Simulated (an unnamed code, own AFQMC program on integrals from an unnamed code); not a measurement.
**GeNH₃ (triplet): AFQMC on the coupled-cluster ladder at distance Ge1–N2 = 5.026 Å, cc-pVDZ**

Aim: compute GeNH₃ (triplet) with auxiliary-field quantum Monte Carlo on the same integrals as coupled cluster, and set the energies side by side.

Method: cc-pVDZ, frozen cores; program: unnamed code, Gaussian basis, and an in-house AFQMC program on its integrals; all values are calculated.

To be run: PBE (unrestricted); r2SCAN (unrestricted); PBE0 (unrestricted); B3LYP (unrestricted); wB97M-V (unrestricted); B2PLYP (unrestricted); CCSD(T) on ROHF; Phaseless AFQMC, CISD trial on ROHF; Phaseless AFQMC, single-determinant trial on ROHF; CCSD(T) on UHF; Phaseless AFQMC, CISD trial on UHF; Phaseless AFQMC, single-determinant trial on UHF.

1 further run of the same task is left out (it didn't finish).

## 1. The system

The geometry derives from a PBE0/def2-TZVP stationary point (not a proven minimum). One bond is set to the value named and the two fragments are kept rigid. No spin-orbit coupling is included. The filled d shell of Ge may be among the frozen orbitals whatever the setting's name suggests; the logs give the count.

5 atoms, charge 0, spin multiplicity 3.

Atoms are counted from 1 here; the program's logs count them from 0.

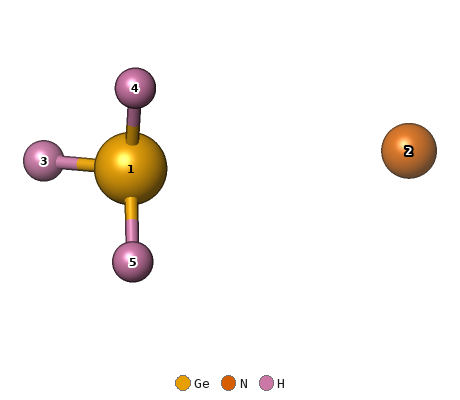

The geometry (germanium amber, nitrogen orange, hydrogen pink); atoms are numbered from 1 in the order of the file.

Geometry (Å):

```xyz
5
charge 0, multiplicity 3
Ge   -0.7688   -0.0058    0.0024
N     4.2570    0.0324   -0.0133
H    -1.2611    1.4498    0.0055
H    -1.2405   -0.7405    1.2669
H    -1.2484   -0.7378   -1.2607
```

## 2. PBE (unrestricted)

File in.yaml:

```yaml
crystal:
  periodic: [false, false, false]
  atoms:
    - {symbol: Ge, position_ang: [-0.768817, -0.005846, 0.002405]}
    - {symbol: N, position_ang: [4.257013, 0.032371, -0.013319]}
    - {symbol: H, position_ang: [-1.261105, 1.449781, 0.005461]}
    - {symbol: H, position_ang: [-1.240503, -0.740461, 1.266945]}
    - {symbol: H, position_ang: [-1.248431, -0.737836, -1.260674]}
basis:
  gaussian: {orbitals: cc-pVDZ}
magnetization: {spin_polarized: true, initial_magnetization: 2}
hamiltonian: {xc: {name: PBE}}
output: {orbitals: {seedname: orbitals}}
```

On the command line:

```console
$ dft run in.yaml --threads 1 --pin off --events-out ev --progress --plain --max-ram 1382MiB
```

Standard output:

```text
Functional definition: PBE
  name "PBE"
  cite "Perdew, Burke & Ernzerhof, Phys. Rev. Lett. 77, 3865 (1996) doi:10.1103/PhysRevLett.77.3865"
  parent pbe
  parameter kappa = 0.804
  parameter beta = 0.06672455060314922
  exchange = pbe_x(kappa = kappa, mu = beta*pi^2/3)
  correlation = pbe_c(beta = beta)
747 factors; their error is unknown
mean field evaluation 1: about -58027.7856 eV, gradient 2.9e1 eV
mean field evaluation 2: about -57839.3428 eV, gradient 6.6e1 eV
mean field evaluation 4: about -58032.0606 eV, gradient 2.2e1 eV
mean field evaluation 8: about -58039.2718 eV, gradient 8.5e-1 eV
mean field evaluation 16: about -58039.2660 eV, gradient 1.9e-3 eV
mean field evaluation 32: about -58039.2660 eV, gradient 3.0e-5 eV
mean field -58039.26602570 eV, -2132.9036860169 hartree, gradient 1.8e-5 eV, S^2 2.997165; 1 other end points of the search recorded, 0 dependent functions left out
reference -58039.26605824 eV, -2132.9036872127 hartree; 22, 20 occupied and 34, 36 virtual orbitals, 747 factors
Total energy: -58039.26605824 eV, -2132.9036872127 hartree
```

It took 1.7 s on 1 thread of Arm Neoverse V2, shared host.

From the report: ⟨S²⟩ of the determinant 2.997 (pure triplet: 2.00). The determinant is far from a pure spin state, so its energy mixes those of several spin states (harmless only where they are near-degenerate, as at dissociation).

## 3. r2SCAN (unrestricted)

in.yaml, as its differences from that of step 2:

```diff
@@ -11,3 +11,2 @@
 magnetization: {spin_polarized: true, initial_magnetization: 2}
-hamiltonian: {xc: {name: PBE}}
-output: {orbitals: {seedname: orbitals}}
+hamiltonian: {xc: {name: r2SCAN}}
```

Launched as before.

Standard output, shortened:

```text
Functional definition: r2SCAN
  name "r2SCAN"
  cite "Furness, Kaplan, Ning, Perdew & Sun, J. Phys. Chem. Lett. 11, 8208 (2020) doi:10.1021/acs.jpclett.0c02405"
  cite "Furness, Kaplan, Ning, Perdew & Sun, J. Phys. Chem. Lett. 11, 9248 (2020) doi:10.1021/acs.jpclett.0c03077"
  parent r2scan
[...]
747 factors; their error is unknown
[...]
mean field -58049.17087065 eV, -2133.2676823553 hartree, gradient 9.5e-6 eV, S^2 3.003876; 1 other end points of the search recorded, 0 dependent functions left out
reference -58049.17088121 eV, -2133.2676827434 hartree; 22, 20 occupied and 34, 36 virtual orbitals, 747 factors
Total energy: -58049.17088121 eV, -2133.2676827434 hartree
```

It took 4.2 s on 1 thread of Arm Neoverse V2, shared host.

From the report: ⟨S²⟩ of the determinant 3.004 (pure triplet: 2.00). The determinant is far from a pure spin state, so its energy mixes those of several spin states (harmless only where they are near-degenerate, as at dissociation).

## 4. PBE0 (unrestricted)

in.yaml, as its differences from that of step 3:

```diff
@@ -11,2 +11,3 @@
 magnetization: {spin_polarized: true, initial_magnetization: 2}
-hamiltonian: {xc: {name: r2SCAN}}
+hamiltonian: {xc: {name: PBE0}}
+output: {orbitals: {seedname: orbitals}}
```

The command is unchanged.

Standard output, shortened:

```text
Functional definition: PBE0
  name "PBE0"
  cite "Adamo & Barone, J. Chem. Phys. 110, 6158 (1999) doi:10.1063/1.478522"
  cite "Perdew, Burke & Ernzerhof, Phys. Rev. Lett. 77, 3865 (1996) doi:10.1103/PhysRevLett.77.3865"
  parent pbe
[...]
591 factors; integrals over basis functions are off by at most 1.0e-3 eV
[...]
mean field -58041.29111200 eV, -2132.9781065657 hartree, gradient 4.2e-5 eV, S^2 3.001713; 1 other end points of the search recorded, 0 dependent functions left out
reference -58041.29113643 eV, -2132.9781074636 hartree; 22, 20 occupied and 34, 36 virtual orbitals, 591 factors
Total energy: -58041.29113643 eV, -2132.9781074636 hartree
```

Run time: 2.2 s. Hardware: 1 thread of Arm Neoverse V2, shared host.

From the report: ⟨S²⟩ of the determinant 3.002 (pure triplet: 2.00). The determinant is far from a pure spin state, so its energy mixes those of several spin states (harmless only where they are near-degenerate, as at dissociation).

## 5. B3LYP (unrestricted)

in.yaml, as its differences from that of step 4:

```diff
@@ -11,3 +11,2 @@
 magnetization: {spin_polarized: true, initial_magnetization: 2}
-hamiltonian: {xc: {name: PBE0}}
-output: {orbitals: {seedname: orbitals}}
+hamiltonian: {xc: {name: B3LYP}}
```

Launched as before.

Standard output, shortened:

```text
Functional definition: B3LYP
  name "B3LYP"
  cite "Stephens, Devlin, Chabalowski & Frisch, J. Phys. Chem. 98, 11623 (1994) doi:10.1021/j100096a001"
  cite "Becke, Phys. Rev. A 38, 3098 (1988) doi:10.1103/PhysRevA.38.3098"
  cite "Lee, Yang & Parr, Phys. Rev. B 37, 785 (1988) doi:10.1103/PhysRevB.37.785"
  cite "Vosko, Wilk & Nusair, Can. J. Phys. 58, 1200 (1980) doi:10.1139/p80-159"
[...]
591 factors; integrals over basis functions are off by at most 1.0e-3 eV
[...]
mean field -58051.48570257 eV, -2133.3527508592 hartree, gradient 3.1e-5 eV, S^2 3.000438; 1 other end points of the search recorded, 0 dependent functions left out
reference -58051.48593323 eV, -2133.3527593358 hartree; 22, 20 occupied and 34, 36 virtual orbitals, 591 factors
Total energy: -58051.48593323 eV, -2133.3527593358 hartree
```

Wall time 2.2 s (1 thread of Arm Neoverse V2, shared host).

From the report: ⟨S²⟩ of the determinant 3.000 (pure triplet: 2.00). The determinant is far from a pure spin state, so its energy mixes those of several spin states (harmless only where they are near-degenerate, as at dissociation).

## 6. wB97M-V (unrestricted)

in.yaml, as its differences from that of step 5:

```diff
@@ -11,2 +11,3 @@
 magnetization: {spin_polarized: true, initial_magnetization: 2}
-hamiltonian: {xc: {name: B3LYP}}
+hamiltonian: {xc: {name: wB97M-V}}
+output: {orbitals: {seedname: orbitals}}
```

The command is unchanged.

Standard output, shortened:

```text
Functional definition: wB97M-V
  name "wB97M-V"
  cite "Mardirossian & Head-Gordon, J. Chem. Phys. 144, 214110 (2016) doi:10.1063/1.4952647"
  cite "Becke, J. Chem. Phys. 107, 8554 (1997) doi:10.1063/1.475007"
  cite "Vydrov & Van Voorhis, J. Chem. Phys. 133, 244103 (2010) doi:10.1063/1.3521275"
  # Of w^i u^j: cxij and so on, Table III.
[...]
  gx(w, u) = 1 - cx + cx01*u + cx10*w
  gss(w, u) = css00 + css04*u^4 + css10*w + css20*w^2 + css43*w^4*u^3
  gos(w, u) = cos00 + cos10*w + (cos20 + cos21*u)*w^2 + (cos60 + cos61*u)*w^6
[...]
      + integral(e_c_pw_mod_opposite_spin*gos(b97_w_opposite, b97_u_opposite)) + vv10(b, c)
591 factors; integrals over basis functions are off by at most 1.0e-3 eV
172 factors; integrals over basis functions are off by at most 1.8e-5 eV
[...]
mean field -58046.20456928 eV, -2133.1586727906 hartree, gradient 5.9e-6 eV, S^2 3.001855; 1 other end points of the search recorded, 0 dependent functions left out
reference -58046.20460639 eV, -2133.1586741544 hartree; 22, 20 occupied and 34, 36 virtual orbitals, 591 factors
Total energy: -58046.20460639 eV, -2133.1586741544 hartree
```

Wall time 9.5 s (1 thread of Arm Neoverse V2, shared host).

From the report: ⟨S²⟩ of the determinant 3.002 (pure triplet: 2.00). The determinant is far from a pure spin state, so its energy mixes those of several spin states (harmless only where they are near-degenerate, as at dissociation).

## 7. B2PLYP (unrestricted)

in.yaml, as its differences from that of step 6:

```diff
@@ -11,3 +11,3 @@
 magnetization: {spin_polarized: true, initial_magnetization: 2}
-hamiltonian: {xc: {name: wB97M-V}}
-output: {orbitals: {seedname: orbitals}}
+hamiltonian: {xc: {name: B2PLYP}}
+correlation: {electrons: outside_noble_gas}
```

Launched as before.

Standard output, shortened:

```text
Functional definition: B2PLYP
  name "B2PLYP"
  cite "Grimme, J. Chem. Phys. 124, 034108 (2006) doi:10.1063/1.2148954"
  cite "Becke, Phys. Rev. A 38, 3098 (1988) doi:10.1103/PhysRevA.38.3098"
  cite "Lee, Yang & Parr, Phys. Rev. B 37, 785 (1988) doi:10.1103/PhysRevB.37.785"
[...]
591 factors; integrals over basis functions are off by at most 1.0e-3 eV
[...]
mean field -58035.95064939 eV, -2132.7818481849 hartree, gradient 6.4e-7 eV, S^2 3.003478; 1 other end points of the search recorded, 0 dependent functions left out
15 core orbitals not correlated: weight in the atoms' cores, before any rotation towards them, 0.999 or more for the frozen orbitals, at most 0.001 for the correlated occupied ones
reference -58035.95079681 eV, -2132.7818536024 hartree; 7, 5 occupied and 34, 36 virtual orbitals, 591 factors
second order -5.36051837 eV of doubles, -0.00000000 eV of singles
Total energy: -58037.39813677 eV, -2132.8350423648 hartree
```

It took 3.2 s on 1 thread of Arm Neoverse V2, shared host.

From the report: ⟨S²⟩ of the determinant 3.003 (pure triplet: 2.00). The determinant is far from a pure spin state, so its energy mixes those of several spin states (harmless only where they are near-degenerate, as at dissociation).

## 8. CCSD(T) on ROHF

in.yaml, as its differences from that of step 7:

```diff
@@ -10,4 +10,3 @@
   gaussian: {orbitals: cc-pVDZ}
-magnetization: {spin_polarized: true, initial_magnetization: 2}
-hamiltonian: {xc: {name: B2PLYP}}
-correlation: {electrons: outside_noble_gas}
+magnetization: {spin_polarized: false, initial_magnetization: 2}
+correlation: {method: ccsd_t, electrons: outside_noble_gas, hamiltonian_folder: ham}
```

Same command.

Standard output, shortened:

```text
Functional definition: HF
  name "HF"
  cite "Fock, Z. Phys. 61, 126 (1930) doi:10.1007/BF01340294"
  parent pbe
[...]
591 factors; integrals over basis functions are off by at most 1.0e-3 eV
[...]
mean field -57995.11560430 eV, -2131.2811879569 hartree, gradient 1.3e-9 eV, S^2 2.000000; 23 other end points of the search recorded, 0 dependent functions left out
[...]
determinant -57995.11560430 eV, -2131.2811879569 hartree, with singles and doubles -58001.42873853 eV, -2131.5131913604 hartree
determinant -57995.11557214 eV, -2131.2811867749 hartree, with singles and doubles -58001.42881591 eV, -2131.5131942043 hartree
determinant -57995.11427889 eV, -2131.2811392488 hartree, with singles and doubles -58001.43513429 eV, -2131.5134264003 hartree
determinant -57995.11424736 eV, -2131.2811380903 hartree, with singles and doubles -58001.43545493 eV, -2131.5134381838 hartree
[...]
determinant -57992.38860480 eV, -2131.1809725737 hartree, with singles and doubles -58002.52177854 eV, -2131.5533598399 hartree
determinant -57992.38860480 eV, -2131.1809725737 hartree, with singles and doubles -58004.55892280 eV, -2131.6282235107 hartree
unrestricted determinant -57999.04436006 eV, -2131.4255670679 hartree, S^2 3.0076
15 core orbitals not correlated: weight in the atoms' cores, before any rotation towards them, 1.000 or more for the frozen orbitals, at most 0.000 for the correlated occupied ones
reference -57992.99115096 eV, -2131.2031157364 hartree; 7, 5 occupied and 34, 36 virtual orbitals, 591 factors
second order -8.89518755 eV of doubles, -0.19634473 eV of singles
cycle   1  -11.56254238 eV  change    1.6e-6 eV  update   8.9e-7
cycle   2  -11.56254204 eV  change    3.4e-7 eV  update   6.8e-7
perturbative correction -0.20022295 eV, -0.0073580577 hartree
WARN: these amplitudes may be one of several solutions (largest doubles amplitude 0.08, level shift 11.05 eV)
Total energy: -58004.75391594 eV, -2131.6353893766 hartree
```

Run time: 22 s. Hardware: 1 thread of Arm Neoverse V2, shared host.

From the report: correlation -11.7628 eV; T1 0.293; largest double amplitude 0.08. The report flags that the cluster equations may have other roots.

This run also writes the integrals to the folder ham.

## 9. Phaseless AFQMC, CISD trial on ROHF

It reads the integrals that the CCSD(T) run on this determinant wrote.

On the command line:

```console
$ afqmc ham --method phaseless --trial cisd --walkers 60 --populations 1 --least-time 40 --time-step 0.005 --steps-per-block 50 --equilibration-blocks 40 --max-blocks 300 --target-error 0.00084 --factor-cut 1e-05 --start spin_pure --seed 1844 --release-times 0.24,0.51,0.99,1.62,2.4 --release-step 0.03 --release-every 4 --taylor-order 6
```

Standard output:

```text
orbitals 41  electrons 7 5  factors 295 of 591
reference energy -2131.20311574 Eh
CCSD correlation -0.42491513 Eh in 22 cycles, weight of the determinant in the CISD state 0.2404
energy of the start -2131.628028 Eh
 block  time / (1/Eh)  mean weight  energy / Eh
     1     0.250  0.9979  -2131.613734
     2     0.500  1.0011  -2131.611478
     3     0.750  1.0023  -2131.613969
     4     1.000  1.0010  -2131.615044
     5     1.250  0.9998  -2131.610288
     6     1.500  1.0001  -2131.613146
     7     1.750  1.0003  -2131.618524
     8     2.000  0.9996  -2131.621751
     9     2.250  1.0019  -2131.621630
    10     2.500  1.0036  -2131.624274
    17     4.250  0.9988  -2131.620532
    25     6.250  0.9978  -2131.633798
    33     8.250  1.0003  -2131.662792
    41    10.250  0.9991  -2131.618520
    49    12.250  1.0009  -2131.628626
    57    14.250  0.9986  -2131.651174
    65    16.250  1.0017  -2131.645959
    73    18.250  1.0008  -2131.628756
    81    20.250  1.0018  -2131.670019
    89    22.250  0.9992  -2131.638762
    97    24.250  1.0005  -2131.612435
   105    26.250  1.0024  -2131.594578
   113    28.250  1.0035  -2131.622417
   121    30.250  0.9987  -2131.642443
   129    32.250  0.9985  -2131.620069
   137    34.250  0.9996  -2131.624889
   145    36.250  1.0005  -2131.643919
   153    38.250  1.0011  -2131.628831
   161    40.250  0.9972  -2131.623607
   169    42.250  1.0015  -2131.649743
   177    44.250  1.0000  -2131.633541
   185    46.250  1.0010  -2131.637933
   193    48.250  1.0031  -2131.594545
   201    50.250  1.0021  -2131.603539
   209    52.250  1.0004  -2131.636274
   217    54.250  1.0023  -2131.618764
   225    56.250  1.0011  -2131.652850
   233    58.250  1.0020  -2131.629273
   241    60.250  0.9973  -2131.632122
   249    62.250  1.0027  -2131.605950
   257    64.250  1.0010  -2131.638148
   265    66.250  0.9992  -2131.603268
   273    68.250  1.0042  -2131.719997
   281    70.250  0.9988  -2131.640472
   289    72.250  0.9967  -2131.644199
   297    74.250  1.0005  -2131.616052
   305    76.250  1.0026  -2131.644449
   313    78.250  0.9994  -2131.663651
   321    80.250  1.0020  -2131.603482
   329    82.250  0.9992  -2131.605675
   337    84.250  0.9987  -2131.673692
blocks merged  error / Eh  count
     1  0.001359  300
     2  0.001590  150
     4  0.001850  75
     8  0.001953  37
    16  0.001825  18
    32  0.001375  9
released: time / (1/Eh)  energy / Eh  error  mean overlap
  0.24  -2131.629799  0.002607  0.9974
  0.51  -2131.629772  0.003130  1.0069
  0.99  -2131.627965  0.003217  1.0003
  1.62  -2131.633928  0.003874  0.9915
  2.40  -2131.633978  0.005508  0.9885
energy -2131.630560 +/- 0.001953 Eh
```

Energy -58004.6225 ± 0.0531 eV. Caveats: constraint bias not in the error; error above the target; other roots.

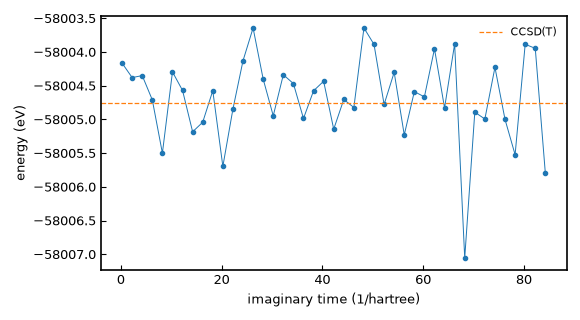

Block energies along the walk.

## 10. Phaseless AFQMC, single-determinant trial on ROHF

It reads the integrals that the CCSD(T) run on this determinant wrote.

On the command line:

```console
$ afqmc ham --method phaseless --trial hf --walkers 120 --populations 1 --least-time 40 --time-step 0.005 --steps-per-block 20 --equilibration-blocks 160 --max-blocks 600 --target-error 0.00252 --factor-cut 1e-05 --start spin_pure --seed 8576 --taylor-order 6
```

Standard output:

```text
orbitals 41  electrons 7 5  factors 295 of 591
reference energy -2131.20311574 Eh
CCSD correlation -0.42491513 Eh in 22 cycles, weight of the determinant in the CISD state 0.2404
energy of the start -2131.203123 Eh
 block  time / (1/Eh)  mean weight  energy / Eh
     1     0.100  0.9997  -2131.261256
     2     0.200  1.0018  -2131.292931
     3     0.300  1.0021  -2131.318794
     4     0.400  1.0014  -2131.354452
     5     0.500  1.0020  -2131.376499
     6     0.600  1.0011  -2131.413872
     7     0.700  1.0001  -2131.430336
     8     0.800  0.9989  -2131.438575
     9     0.900  1.0008  -2131.439413
    10     1.000  1.0003  -2131.424725
    20     2.000  0.9995  -2131.479056
    39     3.900  0.9990  -2131.508730
    58     5.800  1.0007  -2131.497295
    77     7.700  1.0024  -2131.502064
    96     9.600  0.9979  -2131.549061
   115    11.500  1.0003  -2131.544253
   134    13.400  1.0024  -2131.532103
   153    15.300  1.0014  -2131.517492
   172    17.200  0.9998  -2131.528395
   191    19.100  1.0003  -2131.491062
   210    21.000  1.0020  -2131.522548
   229    22.900  1.0015  -2131.570852
   248    24.800  0.9992  -2131.545417
   267    26.700  0.9989  -2131.491690
   286    28.600  0.9982  -2131.481454
   305    30.500  1.0027  -2131.505114
   324    32.400  1.0033  -2131.511046
   343    34.300  1.0007  -2131.508856
   362    36.200  0.9943  -2131.476512
   381    38.100  0.9985  -2131.522451
   400    40.000  1.0013  -2131.544759
   419    41.900  1.0009  -2131.477098
   438    43.800  0.9978  -2131.528871
   457    45.700  0.9999  -2131.468805
   476    47.600  1.0007  -2131.528934
   495    49.500  1.0003  -2131.527145
   514    51.400  1.0003  -2131.531688
   533    53.300  1.0000  -2131.519624
   552    55.200  1.0005  -2131.545113
   571    57.100  1.0008  -2131.519809
   590    59.000  1.0018  -2131.529601
   609    60.900  1.0003  -2131.513832
   628    62.800  1.0001  -2131.534113
   647    64.700  1.0039  -2131.666470
   666    66.600  1.0002  -2131.508016
   685    68.500  1.0007  -2131.479956
   704    70.400  1.0015  -2131.494720
   723    72.300  1.0000  -2131.533169
   742    74.200  0.9996  -2131.489285
blocks merged  error / Eh  count
     1  0.001336  600
     2  0.001782  300
     4  0.002380  150
     8  0.003089  75
    16  0.003775  37
    32  0.004660  18
    64  0.004736  9
energy -2131.515735 +/- 0.004660 Eh
```

Energy -58001.4980 ± 0.1268 eV. Caveats: constraint bias not in the error; error above the target; other roots.

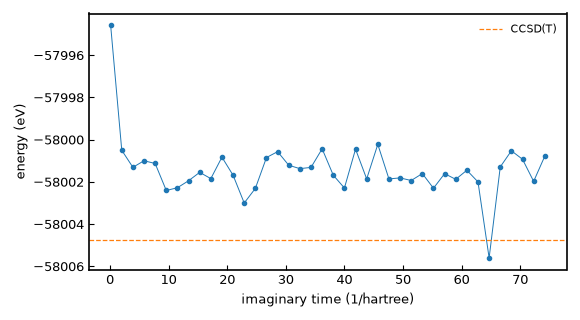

Block energies along the walk.

## 11. CCSD(T) on UHF

in.yaml, as its differences from that of step 8:

```diff
@@ -10,3 +10,3 @@
   gaussian: {orbitals: cc-pVDZ}
-magnetization: {spin_polarized: false, initial_magnetization: 2}
+magnetization: {spin_polarized: true, initial_magnetization: 2}
 correlation: {method: ccsd_t, electrons: outside_noble_gas, hamiltonian_folder: ham}
```

On the command line:

```console
$ dft run in.yaml --threads 1 --pin off --events-out ev --progress --plain --max-ram 1382MiB
```

Standard output, shortened:

```text
Functional definition: HF
  name "HF"
  cite "Fock, Z. Phys. 61, 126 (1930) doi:10.1007/BF01340294"
  parent pbe
[...]
591 factors; integrals over basis functions are off by at most 1.0e-3 eV
[...]
mean field -57999.04436006 eV, -2131.4255670679 hartree, gradient 6.1e-7 eV, S^2 3.007553; 5 other end points of the search recorded, 0 dependent functions left out
determinant -57999.04436006 eV, -2131.4255670679 hartree, with singles and doubles -58004.57153039 eV, -2131.6286868309 hartree
determinant -57997.38172339 eV, -2131.3644662973 hartree, with singles and doubles -58003.58007928 eV, -2131.5922516749 hartree
determinant -57997.37908193 eV, -2131.3643692253 hartree, with singles and doubles -58003.57855944 eV, -2131.5921958218 hartree
15 core orbitals not correlated: weight in the atoms' cores, before any rotation towards them, 0.999 or more for the frozen orbitals, at most 0.000 for the correlated occupied ones
reference -57999.04436006 eV, -2131.4255670679 hartree; 7, 5 occupied and 34, 36 virtual orbitals, 591 factors
second order -4.39851614 eV of doubles, -0.00000000 eV of singles
cycle   1  -5.52719718 eV  change   -2.7e-5 eV  update   2.1e-4
[...]
cycle   5  -5.52723184 eV  change   -1.0e-5 eV  update   1.5e-5
perturbative correction -0.07365565 eV, -0.0027067950 hartree
Total energy: -58004.64524754 eV, -2131.6313958866 hartree
```

Wall time 8.5 s (1 thread of Arm Neoverse V2, shared host).

From the report: ⟨S²⟩ of the determinant 3.008 (pure triplet: 2.00); correlation -5.6009 eV; T1 0.008; largest double amplitude 0.04. The determinant is far from a pure spin state, so its energy mixes those of several spin states (harmless only where they are near-degenerate, as at dissociation).

This run also writes the integrals to the folder ham.

(Part 1 of 2 ends here.)
